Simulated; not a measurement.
Al2O3

The calculation's input:

```
crystal:
  lattice:
    - [1.56065, 0.9010416976, 5.889]
    - [-1.56065, 0.9010416976, 5.889]
    - [0.0, -1.8020833952, 5.889]
  atoms:
    - { symbol: Al, position: [0.8070662345, 0.8070662345, 0.8070662345] }
    - { symbol: Al, position: [0.3067220637, 0.3067220637, 0.3067220637] }
    - { symbol: O, position: [0.9717869623, 0.9717869623, 0.9717869623] }
    - { symbol: O, position: [0.4178883852, 0.4178883852, 0.4178883852] }
    - { symbol: O, position: [0.1935353343, 0.1935353343, 0.1935353343] }
basis:
  ecutwfc: 520.0
kpoints:
  mp_grid: { grid: [9, 9, 9] }
hamiltonian:
  xc: pbesol
  pseudopotentials: { kind: paw, paw: { folder: soft_1 } }
scf:
  occupations: { method: gaussian, width: 0.05 }
output:
  forces: true
  stress: true
  eigenvalues: true
  write_density: true
  write_potential: true
  elf: true
  volumetric_format: npy
```

Run with:

```sh
dft run input.yaml --threads 1 --pin off --max-ram 2048MiB --backend cpu --events-out ev --progress --plain --runs-dir out
```

Below, planes, directions and counts refer to the conventional cell (a = 3.12 Å, b = 3.12 Å, c = 17.67 Å, α = 90.00°, β = 90.00°, γ = 120.00°).

Space group R3m; a structure from a database of computed crystals, not necessarily the ambient phase; computed pressure about −17 GPa in this cell; PAW files of the earlier set (soft_1).

These are results of an electronic-structure code, DFT PBEsol, scalar-relativistic, plane waves, PAW, not measurements.

The density is the valence pseudo-density of a PAW calculation; it isn't the true density close to the nuclei.

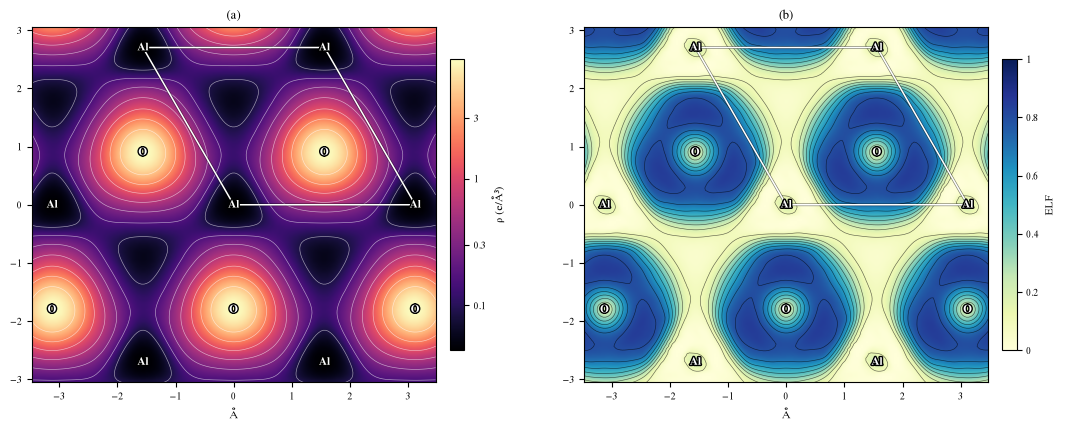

Figure 1. (a) valence electron density; (b) electron localisation function on the (001) plane of the conventional cell.

### Interpret the plot.

- The plane passes through Al and O nuclei.
- Al–O (1.80 Å): ρ at the midpoint is about 0.71 e/Å³; the ELF peaks at about 0.85 in the valence shell of O, 0.7 Å from its nucleus, and is about 0.80 at the midpoint.
- Between the atoms the lowest density in this plane is 0.06 e/Å³.

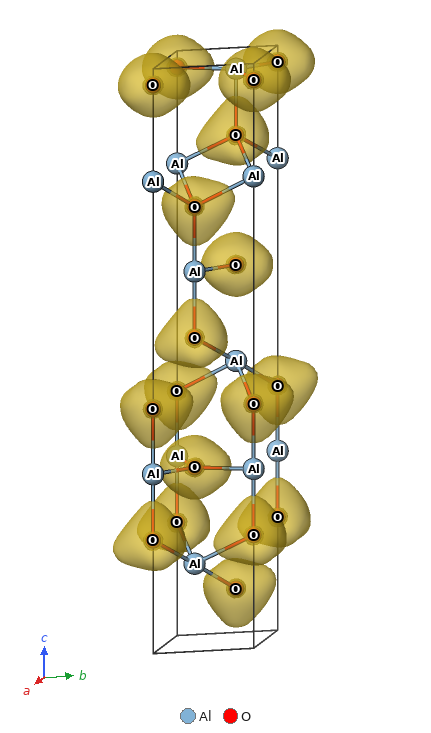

Figure 2. Isosurface of the ELF at 0.6 (yellow), seen slightly off an axis. Core shells and regions of very low density are left out. Sticks mark near contacts.

### Where are the electrons localised?

At this value the surface marks out nine regions on O in which the atom's valence shell and bonds are merged, counted in one cell of 15 atoms. Any copies at cell faces, edges or corners count once. Along the contacts the grid gives the following. Al–O (1.96 Å): the ELF peaks at about 0.85 in the valence shell of O, 0.7 Å from its nucleus, and is about 0.80 at the midpoint.

### Does the calculation make it a metal, or give it a gap?

It is gapped, with a Kohn–Sham gap of 3.3 eV on the k-point mesh, an upper bound to the gap of this method.

The PBEsol single point behind this (5 atoms in its input) took 6 s of wall time on one thread of Intel Xeon 6975P-C (Granite Rapids), with a peak memory of 0.42 GiB. The host was shared, and the program was a development build.
